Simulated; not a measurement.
# P3H (triplet): PBE, r2SCAN, PBE0, B3LYP, r2SCAN0 over vertical spin and charge gaps and displaced geometries, cc-pVDZ, part 2 of 3

Gaussian basis; cc-pVDZ, all electrons in the functionals. Earlier steps stand in the parts before.

## Step 16: PBE0, charge 0, triplet

Input file in.yaml:

```yaml
crystal:
  periodic: [false, false, false]
  atoms:
    - {symbol: P, position_ang: [0.000000, -0.420687, 1.624731]}
    - {symbol: P, position_ang: [0.000000, 0.877658, 0.034390]}
    - {symbol: P, position_ang: [0.000000, -0.475425, -1.576041]}
    - {symbol: H, position_ang: [0.000000, 0.567083, -2.553023]}
basis:
  gaussian: {orbitals: cc-pVDZ}
magnetization: {spin_polarized: true, initial_magnetization: 2}
hamiltonian: {xc: {name: PBE0}}
output: {orbitals: {seedname: orbitals}}
```

On the command line:

```console
$ dft run in.yaml --threads 1 --pin off --events-out ev --progress --plain --max-ram 2393MiB
```

What it wrote, shortened:

```text
Functional definition: PBE0
  name "PBE0"
  cite "Adamo & Barone, J. Chem. Phys. 110, 6158 (1999) doi:10.1063/1.478522"
  cite "Perdew, Burke & Ernzerhof, Phys. Rev. Lett. 77, 3865 (1996) doi:10.1103/PhysRevLett.77.3865"
  parent pbe
[...]
623 factors; integrals over basis functions are off by at most 1.3e-3 eV
[...]
mean field -27870.38753040 eV, -1024.2178505149 hartree, gradient 7.2e-5 eV, S^2 2.092942; 0 other end points of the search recorded, 0 dependent functions left out
reference -27870.38755354 eV, -1024.2178513654 hartree; 24, 22 occupied and 35, 37 virtual orbitals, 623 factors
Total energy: -27870.38755354 eV, -1024.2178513654 hartree
```

Wall time 3.7 s (1 thread of Arm Neoverse V1, shared host).

From the report: ⟨S²⟩ of the determinant 2.093 (pure triplet: 2.00).

## Step 17: PBE0, charge 0, singlet

Edit in.yaml of step 16 so:

```diff
@@ -9,4 +9,4 @@
   gaussian: {orbitals: cc-pVDZ}
-magnetization: {spin_polarized: true, initial_magnetization: 2}
+magnetization: {spin_polarized: true, initial_magnetization: 0}
 hamiltonian: {xc: {name: PBE0}}
-output: {orbitals: {seedname: orbitals}}
+output: {forces: true, orbitals: {seedname: orbitals}}
```

Same command.

What it wrote:

```text
Functional definition: PBE0
  name "PBE0"
  cite "Adamo & Barone, J. Chem. Phys. 110, 6158 (1999) doi:10.1063/1.478522"
  cite "Perdew, Burke & Ernzerhof, Phys. Rev. Lett. 77, 3865 (1996) doi:10.1103/PhysRevLett.77.3865"
  parent pbe
  parameter a = 0.25
  parameter kappa = 0.804
  parameter beta = 0.06672455060314922
  exchange = (1 - a)*pbe_x(kappa = kappa, mu = beta*pi^2/3) + a*exact_x
  correlation = pbe_c(beta = beta)
623 factors; integrals over basis functions are off by at most 1.3e-3 eV
mean field evaluation 1: about -27868.3480 eV, gradient 1.1e1 eV
mean field evaluation 2: about -27859.1964 eV, gradient 3.4e1 eV
mean field evaluation 4: about -27869.3226 eV, gradient 2.6e0 eV
mean field evaluation 8: about -27869.5046 eV, gradient 1.2e-1 eV
mean field evaluation 16: about -27869.5048 eV, gradient 3.6e-4 eV
mean field evaluation 32: about -27870.1700 eV, gradient 1.4e-1 eV
mean field evaluation 64: about -27870.1719 eV, gradient 2.1e-4 eV
mean field -27870.17190994 eV, -1024.2099266094 hartree, gradient 4.2e-6 eV, S^2 1.060564; 4 other end points of the search recorded, 0 dependent functions left out
the calculation of the forces begins
reference -27870.17193271 eV, -1024.2099274461 hartree; 23, 23 occupied and 36, 36 virtual orbitals, 623 factors
Total energy: -27870.17193271 eV, -1024.2099274461 hartree
Atom 0 at     0.000000    -0.420687     1.624731 Å, force     0.000000    -0.046224     0.173167 eV/Å
Atom 1 at     0.000000     0.877658     0.034390 Å, force     0.000000     0.387426     0.367665 eV/Å
Atom 2 at     0.000000    -0.475425    -1.576041 Å, force    -0.000000    -0.542912    -0.322076 eV/Å
Atom 3 at     0.000000     0.567083    -2.553023 Å, force    -0.000000     0.201709    -0.218755 eV/Å
Dipole moment:    -0.000000     0.044283    -0.138949 e Å
```

Wall time 16 s (1 thread of Arm Neoverse V1, shared host).

From the report: ⟨S²⟩ of the determinant 1.061 (pure singlet: 0.00). The determinant of PBE0 (⟨S²⟩ 1.06) is far from a pure spin state, so its energy mixes those of several spin states; that is harmless only where they are near-degenerate.

From charge 0, triplet: +20.8 kJ/mol.

## Step 18: PBE0, charge 0, quintet

Edit in.yaml of step 17 so:

```diff
@@ -9,4 +9,4 @@
   gaussian: {orbitals: cc-pVDZ}
-magnetization: {spin_polarized: true, initial_magnetization: 0}
+magnetization: {spin_polarized: true, initial_magnetization: 4}
 hamiltonian: {xc: {name: PBE0}}
-output: {forces: true, orbitals: {seedname: orbitals}}
+output: {orbitals: {seedname: orbitals}}
```

The command is unchanged.

What it wrote, shortened:

```text
Functional definition: PBE0
  name "PBE0"
  cite "Adamo & Barone, J. Chem. Phys. 110, 6158 (1999) doi:10.1063/1.478522"
  cite "Perdew, Burke & Ernzerhof, Phys. Rev. Lett. 77, 3865 (1996) doi:10.1103/PhysRevLett.77.3865"
  parent pbe
[...]
623 factors; integrals over basis functions are off by at most 1.3e-3 eV
[...]
mean field -27867.86240746 eV, -1024.1250539585 hartree, gradient 1.4e-5 eV, S^2 6.012397; 3 other end points of the search recorded, 0 dependent functions left out
reference -27867.86243058 eV, -1024.1250548081 hartree; 25, 21 occupied and 34, 38 virtual orbitals, 623 factors
Total energy: -27867.86243058 eV, -1024.1250548081 hartree
```

Run time: 5.5 s. Hardware: 1 thread of Arm Neoverse V1, shared host.

From the report: ⟨S²⟩ of the determinant 6.012 (pure quintet: 6.00).

From charge 0, triplet: +243.6 kJ/mol.

## Step 19: PBE0, charge 1, doublet

Edit in.yaml of step 18 so:

```diff
@@ -9,3 +9,4 @@
   gaussian: {orbitals: cc-pVDZ}
-magnetization: {spin_polarized: true, initial_magnetization: 4}
+total_charge: 1
+magnetization: {spin_polarized: true, initial_magnetization: 1}
 hamiltonian: {xc: {name: PBE0}}
```

Launched as before.

What it wrote, shortened:

```text
Functional definition: PBE0
  name "PBE0"
  cite "Adamo & Barone, J. Chem. Phys. 110, 6158 (1999) doi:10.1063/1.478522"
  cite "Perdew, Burke & Ernzerhof, Phys. Rev. Lett. 77, 3865 (1996) doi:10.1103/PhysRevLett.77.3865"
  parent pbe
[...]
622 factors; integrals over basis functions are off by at most 1.3e-3 eV
[...]
mean field -27861.70679801 eV, -1023.8988394836 hartree, gradient 6.0e-6 eV, S^2 1.059048; 3 other end points of the search recorded, 0 dependent functions left out
reference -27861.70681909 eV, -1023.8988402584 hartree; 23, 22 occupied and 36, 37 virtual orbitals, 622 factors
Total energy: -27861.70681909 eV, -1023.8988402584 hartree
```

Wall time 6.5 s (1 thread of Arm Neoverse V1, shared host).

From the report: ⟨S²⟩ of the determinant 1.059 (pure doublet: 0.75).

From charge 0, triplet: +837.6 kJ/mol.

## Step 20: PBE0, charge 1, quartet

Edit in.yaml of step 19 so:

```diff
@@ -10,3 +10,3 @@
 total_charge: 1
-magnetization: {spin_polarized: true, initial_magnetization: 1}
+magnetization: {spin_polarized: true, initial_magnetization: 3}
 hamiltonian: {xc: {name: PBE0}}
```

Same command.

What it wrote, shortened:

```text
Functional definition: PBE0
  name "PBE0"
  cite "Adamo & Barone, J. Chem. Phys. 110, 6158 (1999) doi:10.1063/1.478522"
  cite "Perdew, Burke & Ernzerhof, Phys. Rev. Lett. 77, 3865 (1996) doi:10.1103/PhysRevLett.77.3865"
  parent pbe
[...]
622 factors; integrals over basis functions are off by at most 1.3e-3 eV
[...]
mean field -27861.02631950 eV, -1023.8738323599 hartree, gradient 3.0e-5 eV, S^2 3.844584; 3 other end points of the search recorded, 0 dependent functions left out
reference -27861.02634128 eV, -1023.8738331601 hartree; 24, 21 occupied and 35, 38 virtual orbitals, 622 factors
Total energy: -27861.02634128 eV, -1023.8738331601 hartree
```

Run time: 5 s. Hardware: 1 thread of Arm Neoverse V1, shared host.

From the report: ⟨S²⟩ of the determinant 3.845 (pure quartet: 3.75).

From charge 0, triplet: +903.2 kJ/mol.

## Step 21: PBE0, displaced geometry v1

Input file in.yaml:

```yaml
crystal:
  periodic: [false, false, false]
  atoms:
    - {symbol: P, position_ang: [-0.014670, -0.429388, 1.646396]}
    - {symbol: P, position_ang: [-0.015503, 0.852815, 0.044902]}
    - {symbol: P, position_ang: [0.032461, -0.440958, -1.608143]}
    - {symbol: H, position_ang: [-0.070316, 0.538735, -2.555322]}
basis:
  gaussian: {orbitals: cc-pVDZ}
magnetization: {spin_polarized: true, initial_magnetization: 2}
hamiltonian: {xc: {name: PBE0}}
output: {forces: true, orbitals: {seedname: orbitals}}
```

Same command.

What it wrote:

```text
Functional definition: PBE0
  name "PBE0"
  cite "Adamo & Barone, J. Chem. Phys. 110, 6158 (1999) doi:10.1063/1.478522"
  cite "Perdew, Burke & Ernzerhof, Phys. Rev. Lett. 77, 3865 (1996) doi:10.1103/PhysRevLett.77.3865"
  parent pbe
  parameter a = 0.25
  parameter kappa = 0.804
  parameter beta = 0.06672455060314922
  exchange = (1 - a)*pbe_x(kappa = kappa, mu = beta*pi^2/3) + a*exact_x
  correlation = pbe_c(beta = beta)
623 factors; integrals over basis functions are off by at most 1.1e-3 eV
mean field evaluation 1: about -27869.7112 eV, gradient 5.8e0 eV
mean field evaluation 2: about -27869.9463 eV, gradient 4.8e0 eV
mean field evaluation 4: about -27870.1622 eV, gradient 8.4e-1 eV
mean field evaluation 8: about -27870.3142 eV, gradient 2.8e-1 eV
mean field evaluation 16: about -27870.3156 eV, gradient 1.0e-3 eV
mean field -27870.31558004 eV, -1024.2152063881 hartree, gradient 6.3e-5 eV, S^2 2.092470; 0 other end points of the search recorded, 0 dependent functions left out
the calculation of the forces begins
reference -27870.31560311 eV, -1024.2152072359 hartree; 24, 22 occupied and 35, 37 virtual orbitals, 623 factors
Total energy: -27870.31560311 eV, -1024.2152072359 hartree
Atom 0 at    -0.014670    -0.429388     1.646396 Å, force     0.025194    -0.315077     0.332969 eV/Å
Atom 1 at    -0.015503     0.852815     0.044902 Å, force    -0.047772     0.713870    -0.070489 eV/Å
Atom 2 at     0.032461    -0.440958    -1.608143 Å, force     0.128192    -1.815368     0.860094 eV/Å
Atom 3 at    -0.070316     0.538735    -2.555322 Å, force    -0.105614     1.416575    -1.122573 eV/Å
Dipole moment:    -0.005216     0.050293    -0.149411 e Å
```

Run time: 4.2 s. Hardware: 1 thread of Arm Neoverse V1, shared host.

From the report: ⟨S²⟩ of the determinant 2.092 (pure triplet: 2.00).

From charge 0, triplet: +6.9 kJ/mol.

## Step 22: PBE0, displaced geometry v2

Input file in.yaml:

```yaml
crystal:
  periodic: [false, false, false]
  atoms:
    - {symbol: P, position_ang: [0.083526, -0.414666, 1.619550]}
    - {symbol: P, position_ang: [-0.081348, 0.892052, 0.040803]}
    - {symbol: P, position_ang: [-0.004728, -0.493454, -1.577808]}
    - {symbol: H, position_ang: [0.078381, 0.493784, -2.536576]}
basis:
  gaussian: {orbitals: cc-pVDZ}
magnetization: {spin_polarized: true, initial_magnetization: 2}
hamiltonian: {xc: {name: PBE0}}
output: {forces: true, orbitals: {seedname: orbitals}}
```

Launched as before.

What it wrote:

```text
Functional definition: PBE0
  name "PBE0"
  cite "Adamo & Barone, J. Chem. Phys. 110, 6158 (1999) doi:10.1063/1.478522"
  cite "Perdew, Burke & Ernzerhof, Phys. Rev. Lett. 77, 3865 (1996) doi:10.1103/PhysRevLett.77.3865"
  parent pbe
  parameter a = 0.25
  parameter kappa = 0.804
  parameter beta = 0.06672455060314922
  exchange = (1 - a)*pbe_x(kappa = kappa, mu = beta*pi^2/3) + a*exact_x
  correlation = pbe_c(beta = beta)
623 factors; integrals over basis functions are off by at most 1.1e-3 eV
mean field evaluation 1: about -27869.7433 eV, gradient 5.8e0 eV
mean field evaluation 2: about -27869.9917 eV, gradient 4.5e0 eV
mean field evaluation 4: about -27870.1908 eV, gradient 8.9e-1 eV
mean field evaluation 8: about -27870.3419 eV, gradient 3.1e-1 eV
mean field evaluation 16: about -27870.3438 eV, gradient 1.6e-3 eV
mean field -27870.34376274 eV, -1024.2162420833 hartree, gradient 7.9e-5 eV, S^2 2.100178; 0 other end points of the search recorded, 0 dependent functions left out
the calculation of the forces begins
reference -27870.34378576 eV, -1024.2162429291 hartree; 24, 22 occupied and 35, 37 virtual orbitals, 623 factors
Total energy: -27870.34378576 eV, -1024.2162429291 hartree
Atom 0 at     0.083526    -0.414666     1.619550 Å, force    -0.023663    -0.178585     0.323395 eV/Å
Atom 1 at    -0.081348     0.892052     0.040803 Å, force     0.032598     0.201601    -0.225924 eV/Å
Atom 2 at    -0.004728    -0.493454    -1.577808 Å, force    -0.024710    -1.106881     0.911735 eV/Å
Atom 3 at     0.078381     0.493784    -2.536576 Å, force     0.015775     1.083865    -1.009206 eV/Å
Dipole moment:     0.003575     0.054389    -0.142790 e Å
```

Wall time 4.4 s (1 thread of Arm Neoverse V1, shared host).

From the report: ⟨S²⟩ of the determinant 2.100 (pure triplet: 2.00).

From charge 0, triplet: +4.2 kJ/mol.

Orbitals, density, ELF and potential are computed afterwards from the orbital file.

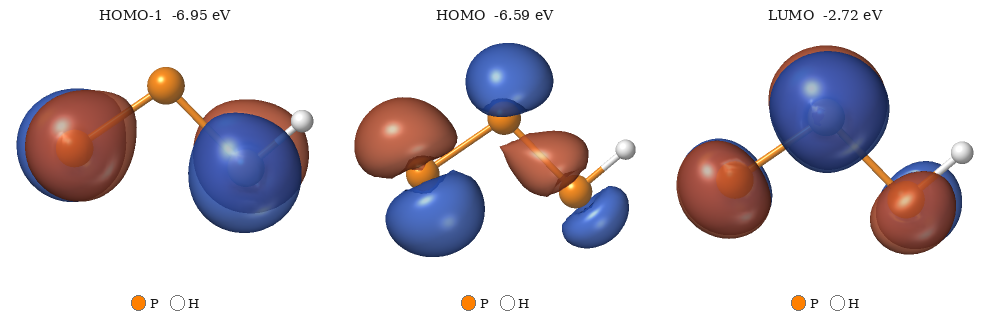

PBE0/cc-pVDZ orbitals (alpha spin) near the gap, drawn at the value that encloses 70 % of each; the two colours are the two signs.

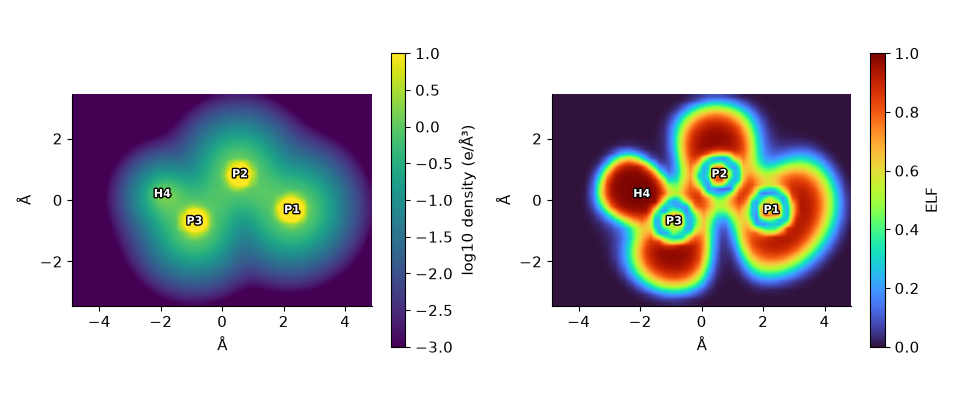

Density (left) and ELF (right) in a plane through or near 4 of the atoms.

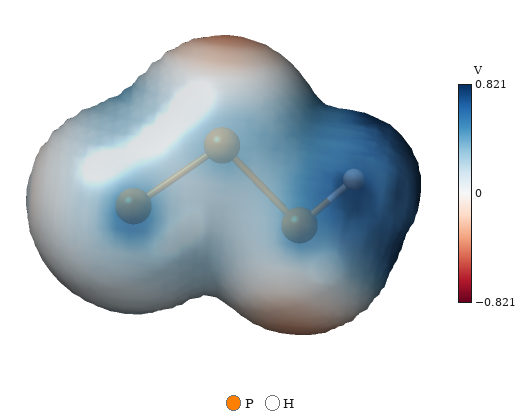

Electrostatic potential on the surface of density 0.002 e/bohr³; red is low, blue high. It runs from -0.32 V near P3 to 0.82 V near H4.

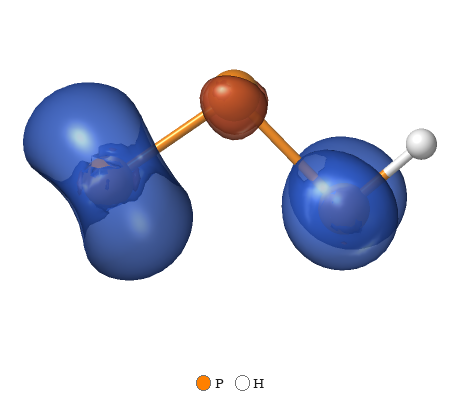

Spin density at ±0.07 e/Å³ (alpha excess blue, beta excess red).

## Step 23: B3LYP, charge 0, triplet

Input file in.yaml:

```yaml
crystal:
  periodic: [false, false, false]
  atoms:
    - {symbol: P, position_ang: [0.000000, -0.420687, 1.624731]}
    - {symbol: P, position_ang: [0.000000, 0.877658, 0.034390]}
    - {symbol: P, position_ang: [0.000000, -0.475425, -1.576041]}
    - {symbol: H, position_ang: [0.000000, 0.567083, -2.553023]}
basis:
  gaussian: {orbitals: cc-pVDZ}
magnetization: {spin_polarized: true, initial_magnetization: 2}
hamiltonian: {xc: {name: B3LYP}}
```

Same command.

What it wrote, shortened:

```text
Functional definition: B3LYP
  name "B3LYP"
  cite "Stephens, Devlin, Chabalowski & Frisch, J. Phys. Chem. 98, 11623 (1994) doi:10.1021/j100096a001"
  cite "Becke, Phys. Rev. A 38, 3098 (1988) doi:10.1103/PhysRevA.38.3098"
  cite "Lee, Yang & Parr, Phys. Rev. B 37, 785 (1988) doi:10.1103/PhysRevB.37.785"
  cite "Vosko, Wilk & Nusair, Can. J. Phys. 58, 1200 (1980) doi:10.1139/p80-159"
[...]
623 factors; integrals over basis functions are off by at most 1.3e-3 eV
[...]
mean field -27882.24038067 eV, -1024.6534347282 hartree, gradient 5.8e-5 eV, S^2 2.062753; 0 other end points of the search recorded, 0 dependent functions left out
reference -27882.24061232 eV, -1024.6534432412 hartree; 24, 22 occupied and 35, 37 virtual orbitals, 623 factors
Total energy: -27882.24061232 eV, -1024.6534432412 hartree
```

Wall time 3.5 s (1 thread of Arm Neoverse V1, shared host).

From the report: ⟨S²⟩ of the determinant 2.063 (pure triplet: 2.00).

## Step 24: B3LYP, charge 0, singlet

Edit in.yaml of step 23 so:

```diff
@@ -9,3 +9,3 @@
   gaussian: {orbitals: cc-pVDZ}
-magnetization: {spin_polarized: true, initial_magnetization: 2}
+magnetization: {spin_polarized: true, initial_magnetization: 0}
 hamiltonian: {xc: {name: B3LYP}}
```

Launched as before.

What it wrote, shortened:

```text
Functional definition: B3LYP
  name "B3LYP"
  cite "Stephens, Devlin, Chabalowski & Frisch, J. Phys. Chem. 98, 11623 (1994) doi:10.1021/j100096a001"
  cite "Becke, Phys. Rev. A 38, 3098 (1988) doi:10.1103/PhysRevA.38.3098"
  cite "Lee, Yang & Parr, Phys. Rev. B 37, 785 (1988) doi:10.1103/PhysRevB.37.785"
  cite "Vosko, Wilk & Nusair, Can. J. Phys. 58, 1200 (1980) doi:10.1139/p80-159"
[...]
623 factors; integrals over basis functions are off by at most 1.3e-3 eV
[...]
mean field -27882.06158712 eV, -1024.6468641865 hartree, gradient 2.1e-6 eV, S^2 1.041505; 4 other end points of the search recorded, 0 dependent functions left out
reference -27882.06181840 eV, -1024.6468726858 hartree; 23, 23 occupied and 36, 36 virtual orbitals, 623 factors
Total energy: -27882.06181840 eV, -1024.6468726858 hartree
```

Run time: 14 s. Hardware: 1 thread of Arm Neoverse V1, shared host.

From the report: ⟨S²⟩ of the determinant 1.042 (pure singlet: 0.00). The determinant of B3LYP (⟨S²⟩ 1.04) is far from a pure spin state, so its energy mixes those of several spin states; that is harmless only where they are near-degenerate.

From charge 0, triplet: +17.3 kJ/mol.

## Step 25: B3LYP, charge 0, quintet

Edit in.yaml of step 24 so:

```diff
@@ -9,3 +9,3 @@
   gaussian: {orbitals: cc-pVDZ}
-magnetization: {spin_polarized: true, initial_magnetization: 0}
+magnetization: {spin_polarized: true, initial_magnetization: 4}
 hamiltonian: {xc: {name: B3LYP}}
```

Launched as before.

What it wrote, shortened:

```text
Functional definition: B3LYP
  name "B3LYP"
  cite "Stephens, Devlin, Chabalowski & Frisch, J. Phys. Chem. 98, 11623 (1994) doi:10.1021/j100096a001"
  cite "Becke, Phys. Rev. A 38, 3098 (1988) doi:10.1103/PhysRevA.38.3098"
  cite "Lee, Yang & Parr, Phys. Rev. B 37, 785 (1988) doi:10.1103/PhysRevB.37.785"
  cite "Vosko, Wilk & Nusair, Can. J. Phys. 58, 1200 (1980) doi:10.1139/p80-159"
[...]
623 factors; integrals over basis functions are off by at most 1.3e-3 eV
[...]
mean field -27879.63261077 eV, -1024.5576009520 hartree, gradient 1.3e-5 eV, S^2 6.009339; 6 other end points of the search recorded, 0 dependent functions left out
reference -27879.63283544 eV, -1024.5576092084 hartree; 25, 21 occupied and 34, 38 virtual orbitals, 623 factors
Total energy: -27879.63283544 eV, -1024.5576092084 hartree
```

It took 8.5 s on 1 thread of Arm Neoverse V1, shared host.

From the report: ⟨S²⟩ of the determinant 6.009 (pure quintet: 6.00).

From charge 0, triplet: +251.6 kJ/mol.

## Step 26: B3LYP, charge 1, doublet

Edit in.yaml of step 25 so:

```diff
@@ -9,3 +9,4 @@
   gaussian: {orbitals: cc-pVDZ}
-magnetization: {spin_polarized: true, initial_magnetization: 4}
+total_charge: 1
+magnetization: {spin_polarized: true, initial_magnetization: 1}
 hamiltonian: {xc: {name: B3LYP}}
```

Same command.

What it wrote, shortened:

```text
Functional definition: B3LYP
  name "B3LYP"
  cite "Stephens, Devlin, Chabalowski & Frisch, J. Phys. Chem. 98, 11623 (1994) doi:10.1021/j100096a001"
  cite "Becke, Phys. Rev. A 38, 3098 (1988) doi:10.1103/PhysRevA.38.3098"
  cite "Lee, Yang & Parr, Phys. Rev. B 37, 785 (1988) doi:10.1103/PhysRevB.37.785"
  cite "Vosko, Wilk & Nusair, Can. J. Phys. 58, 1200 (1980) doi:10.1139/p80-159"
[...]
622 factors; integrals over basis functions are off by at most 1.3e-3 eV
[...]
mean field -27873.71280870 eV, -1024.3400522384 hartree, gradient 1.1e-5 eV, S^2 0.896203; 6 other end points of the search recorded, 0 dependent functions left out
reference -27873.71302030 eV, -1024.3400600146 hartree; 23, 22 occupied and 36, 37 virtual orbitals, 622 factors
Total energy: -27873.71302030 eV, -1024.3400600146 hartree
```

Wall time 12 s (1 thread of Arm Neoverse V1, shared host).

From the report: ⟨S²⟩ of the determinant 0.896 (pure doublet: 0.75).

From charge 0, triplet: +822.8 kJ/mol.

## Step 27: B3LYP, charge 1, quartet

Edit in.yaml of step 26 so:

```diff
@@ -10,3 +10,3 @@
 total_charge: 1
-magnetization: {spin_polarized: true, initial_magnetization: 1}
+magnetization: {spin_polarized: true, initial_magnetization: 3}
 hamiltonian: {xc: {name: B3LYP}}
```

Same command.

What it wrote, shortened:

```text
Functional definition: B3LYP
  name "B3LYP"
  cite "Stephens, Devlin, Chabalowski & Frisch, J. Phys. Chem. 98, 11623 (1994) doi:10.1021/j100096a001"
  cite "Becke, Phys. Rev. A 38, 3098 (1988) doi:10.1103/PhysRevA.38.3098"
  cite "Lee, Yang & Parr, Phys. Rev. B 37, 785 (1988) doi:10.1103/PhysRevB.37.785"
  cite "Vosko, Wilk & Nusair, Can. J. Phys. 58, 1200 (1980) doi:10.1139/p80-159"
[...]
622 factors; integrals over basis functions are off by at most 1.3e-3 eV
[...]
mean field -27872.92967578 eV, -1024.3112726345 hartree, gradient 2.4e-5 eV, S^2 3.813664; 3 other end points of the search recorded, 0 dependent functions left out
reference -27872.92988876 eV, -1024.3112804614 hartree; 24, 21 occupied and 35, 38 virtual orbitals, 622 factors
Total energy: -27872.92988876 eV, -1024.3112804614 hartree
```

It took 4.4 s on 1 thread of Arm Neoverse V1, shared host.

From the report: ⟨S²⟩ of the determinant 3.814 (pure quartet: 3.75).

From charge 0, triplet: +898.3 kJ/mol.

## Step 28: B3LYP, displaced geometry v1

Input file in.yaml:

```yaml
crystal:
  periodic: [false, false, false]
  atoms:
    - {symbol: P, position_ang: [-0.014670, -0.429388, 1.646396]}
    - {symbol: P, position_ang: [-0.015503, 0.852815, 0.044902]}
    - {symbol: P, position_ang: [0.032461, -0.440958, -1.608143]}
    - {symbol: H, position_ang: [-0.070316, 0.538735, -2.555322]}
basis:
  gaussian: {orbitals: cc-pVDZ}
magnetization: {spin_polarized: true, initial_magnetization: 2}
hamiltonian: {xc: {name: B3LYP}}
```

Same command.

What it wrote, shortened:

```text
Functional definition: B3LYP
  name "B3LYP"
  cite "Stephens, Devlin, Chabalowski & Frisch, J. Phys. Chem. 98, 11623 (1994) doi:10.1021/j100096a001"
  cite "Becke, Phys. Rev. A 38, 3098 (1988) doi:10.1103/PhysRevA.38.3098"
  cite "Lee, Yang & Parr, Phys. Rev. B 37, 785 (1988) doi:10.1103/PhysRevB.37.785"
  cite "Vosko, Wilk & Nusair, Can. J. Phys. 58, 1200 (1980) doi:10.1139/p80-159"
[...]
623 factors; integrals over basis functions are off by at most 1.1e-3 eV
[...]
mean field -27882.17363790 eV, -1024.6509819767 hartree, gradient 5.2e-5 eV, S^2 2.062286; 0 other end points of the search recorded, 0 dependent functions left out
reference -27882.17386854 eV, -1024.6509904527 hartree; 24, 22 occupied and 35, 37 virtual orbitals, 623 factors
Total energy: -27882.17386854 eV, -1024.6509904527 hartree
```

Wall time 3.4 s (1 thread of Arm Neoverse V1, shared host).

From the report: ⟨S²⟩ of the determinant 2.062 (pure triplet: 2.00).

From charge 0, triplet: +6.4 kJ/mol.

[end of part 2 of 3]
